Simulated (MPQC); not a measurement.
# H2S (hydrogen sulfide): MP2/aug-cc-pVTZ

Aim: the energy change on altering one bond length of H2S (hydrogen sulfide) at MP2/aug-cc-pVTZ, from 2 runs. 

Program for the calculation: MPQC 2.3.1.

10 further runs of the same task are left out: 3 that didn't finish, 7 set aside as unsound or not needed.

**What is known from experiment.**

For the gas, Raman spectroscopy puts the symmetric stretch ν₁ at 2602 cm⁻¹ at room temperature, in a natural fluid inclusion that also holds CH₄, CO₂ and N₂ [3]. Infrared absorption of H₂S diluted in SF₆ has its characteristic peak at 2625 cm⁻¹ [2]. The first is assigned to ν₁ but lies roughly 10 cm⁻¹ below the value of the isolated molecule, as expected for a dense gas mixture. The second is a maximum within the rotational structure, not a band origin, and does not separate the symmetric from the antisymmetric stretch.

In ice at 10 K, H₂S formed from SO₂ and H atoms absorbs at 2559 cm⁻¹ [1]. A small band at 1860 cm⁻¹ in the deuterium experiment is assigned to the D–S stretch of solid D₂S [1]. Both belong to molecules with neighbours, which lower the stretching frequency, so the gas values suit a free-molecule calculation better. Harmonic S–H frequencies should be expected roughly 4% above the measured fundamentals.

Photofragment excitation of jet-cooled H₂S in argon gives a single rovibronic line, 0₀₀–1₁₀ (upper–lower), at 71877.7 cm⁻¹, and a feature dominated by 1₁₀–0₀₀ at 71916.5 cm⁻¹ [4]. The rotationless band origin lies between them. These lines test energy differences between specific levels, not a vertical excitation energy.

Sources

[1] "Chemical pathways of SO2 with hydrogen atoms on interstellar ice analogues" (2024, arXiv:2411.09129)
[2] "Electrochemical and Infrared Absorption Spectroscopy Detection of SF6 Decomposition Products" (2017, doi:10.3390/s17112627)
[3] "Phase transitions in natural C-O-H-N-S fluid inclusions - implications for gas mixtures and the behavior of solid H2S at low temperatures" (2021, doi:10.1038/s41467-021-27269-6)
[4] "Rotational and nuclear-spin level dependent photodissociation dynamics of H2S" (2021, doi:10.1038/s41467-021-24782-6)

This is context; the session makes no direct comparison.

## Step 1: Starting point

H2S: 3 atoms, total charge 0, spin state singlet. SMILES: `S`. Geometry: relaxed at PBE0-D4/def2-TZVP.

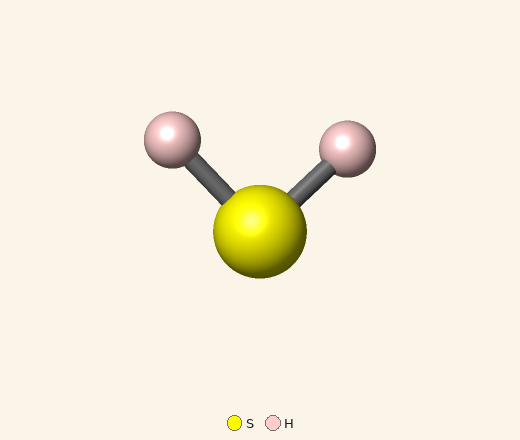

The structure, seen from a chosen angle (sulfur yellow, hydrogen pink).

## Step 2: A single-point energy at MP2/aug-cc-pVTZ

Input file mol.in:

```
% emacs should use -*- KeyVal -*- mode
molecule<Molecule>: (
   symmetry = c1
   unit = angstrom
   { atoms geometry } = {
      S  [ 0.495500    -0.280600     0.243900 ]
      H  [ 0.097900     0.997700     0.162400 ]
      H  [ -0.593400    -0.717100    -0.406300 ]
   }
)
basis<GaussianBasisSet>: (
   name = "aug-cc-pVTZ"
   molecule = $:molecule
   basisdir = "."
   puream = yes
)
mpqc: (
   checkpoint = no
   savestate = no
   restart = no
   do_energy = yes
   do_gradient = no
   optimize = no
   mole<MBPT2>: (
      molecule = $:molecule
      basis = $:basis
      memory = 1000000000
      method = mp
      nfzc = 5
      reference<CLHF>: (
         molecule = $:molecule
         basis = $:basis
         total_charge = 0
         memory = 1000000000
         print_evals = yes
         maxiter = 120
         value_accuracy = 1e-08
         guess_wavefunction<CLHF>: (
            molecule = $:molecule
            total_charge = 0
            memory = 1000000000
            value_accuracy = 1e-3
            basis<GaussianBasisSet>: (
               name = "STO-3G"
               molecule = $:molecule
            )
         )
      )
   )
)
```

The basis set aug-cc-pVTZ is read from a file made from the Basis Set Exchange's data (not shown).

The run is started by

```
$ mpqc mol.in > mol.out
```

Output:

```text
MPQC: Massively Parallel Quantum Chemistry
[...]
      CLSCF::init: total charge = 0
[...]
      nbasis = 11
[...]
      iter     1 energy = -394.0647622046 delta = 7.54286e-01
[...]
  LUMO is    10   A =   0.028747
  total scf energy = -398.7137891349
[...]
  MP2 correlation energy [au]:         -0.195003881139
  MP2 energy [au]:                   -398.908793016001
Value of the MolecularEnergy: -398.9087930160
[...]
        symmetry = c1
[...]
```

Run time: 23 s. Hardware: 1 thread of Arm Neoverse N1, shared host; peak memory 0.52 GiB.

## Step 3: The distorted shape at the same level

Input file input.in:

```
% emacs should use -*- KeyVal -*- mode
molecule<Molecule>: (
    symmetry = c1
    unit = angstrom
    { atoms geometry } = {
        S  [ 0.822132 -0.149665 0.438938 ]
        H  [ 0.424532 1.128635 0.357438 ]
        H  [ -0.593400 -0.717100 -0.406300 ]
    }
)
basis<GaussianBasisSet>: (
    name = "aug-cc-pVTZ"
    molecule = $:molecule
    basisdir = "."
    puream = yes
)
mpqc: (
    checkpoint = no
    savestate = no
    restart = no
    do_energy = yes
    do_gradient = no
    optimize = no
    mole<MBPT2>: (
        molecule = $:molecule
        basis = $:basis
        memory = 1000000000
        method = mp
        nfzc = 5
        reference<CLHF>: (
            molecule = $:molecule
            basis = $:basis
            total_charge = 0
            memory = 1000000000
            print_evals = yes
            maxiter = 120
            value_accuracy = 1e-08
            guess_wavefunction<ExtendedHuckelWfn>: (
                molecule = $:molecule
                total_charge = 0
                multiplicity = 1
                basis<GaussianBasisSet>: (
                    name = "STO-3G"
                    molecule = $:molecule
                )
            )
        )
    )
)
```

The basis set aug-cc-pVTZ is read from a file made from the Basis Set Exchange's data (not shown).

The run is started by

```
$ mpqc -o input.out input.in
```

Output:

```text
MPQC: Massively Parallel Quantum Chemistry
[...]
  CLSCF::init: total charge = 0
[...]
  nbasis = 96
[...]
  iter     1 energy = -379.4985973197 delta = 1.35118e-01
[...]
  LUMO is    10   A =   0.021503
  total scf energy = -398.6641389739
[...]
  MP2 correlation energy [au]:         -0.199345145492
  MP2 energy [au]:                   -398.863484119342
Value of the MolecularEnergy: -398.8634841193
[...]
        symmetry = c1
[...]
```

It took 26 s on 1 thread of Arm Neoverse N1, shared host; peak memory 0.52 GiB.

## Step 4: What came out

Level: MP2/aug-cc-pVTZ, 5 core orbitals frozen.

| quantity | value |
| --- | --- |
| first shape: total energy | -398.90879 Eh |
| first shape: HOMO energy (Hartree–Fock orbitals) | -10.49 eV |
| first shape: LUMO energy (Hartree–Fock orbitals) | 0.78 eV |
| first shape: HOMO–LUMO gap (Hartree–Fock orbitals) | 11.27 eV |
| first shape: correlation energy (5 core orbitals frozen) | -195.0 mEh |
| distorted shape: total energy | -398.86348 Eh |
| distorted shape: HOMO energy (Hartree–Fock orbitals) | -10.51 eV |
| distorted shape: LUMO energy (Hartree–Fock orbitals) | 0.59 eV |
| distorted shape: HOMO–LUMO gap (Hartree–Fock orbitals) | 11.10 eV |
| distorted shape: correlation energy (5 core orbitals frozen) | -199.3 mEh |
| energy change with the S1–H3 bond stretched from 1.341 to 1.744 Å | 1.233 eV |

In words: With the S1–H3 bond stretched from 1.341 to 1.744 Å the energy rises by 1.23 eV (28 kcal/mol). The first shape isn't relaxed at this level, so the change isn't measured from a minimum.
